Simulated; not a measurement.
# CaNi₅: crystal structure

CaNi₅, hexagonal, space group P6/mmm (No. 191), a = 4.846 Å and c = 3.880 Å. The picture shows the structure after relaxing cell and atoms with PBEsol.

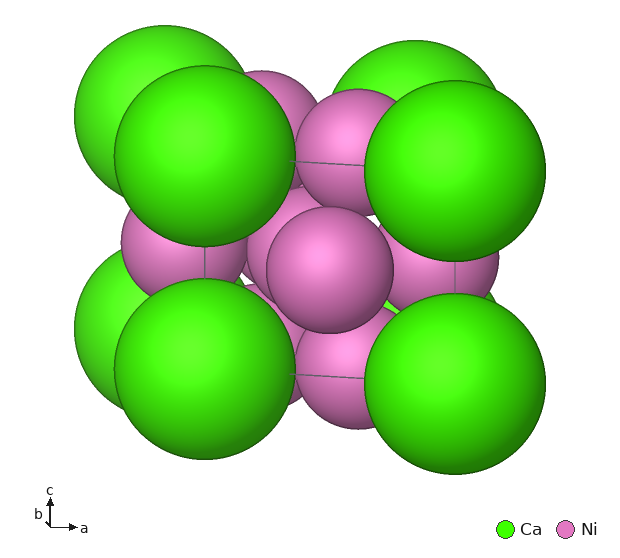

Balls are drawn so that nearest neighbours touch.

Around each Ca lie six Ni, 2.80 Å away. Of the 5 Ni atoms in the cell, 3 have eight Ni and four Ca neighbours, eight at 2.39–2.42 Å and four at 3.10 Å, at the corners of a distorted icosahedron. The other 2 have six Ni and three Ca neighbours, six at 2.39 Å and three at 2.80 Å.

With 1 formula unit in a cell of 78.9 Å³ the density is 7.02 g/cm³. The run says nothing on whether this crystal structure is the stable one.

Measured cost: 1.8 min on 4 threads of Intel Xeon 6975P-C (Granite Rapids), shared host (cell relaxation, PBEsol, spin-polarised, CaNi5, 6 atoms, k-mesh 9×9×8, cutoff 1333.4 eV).
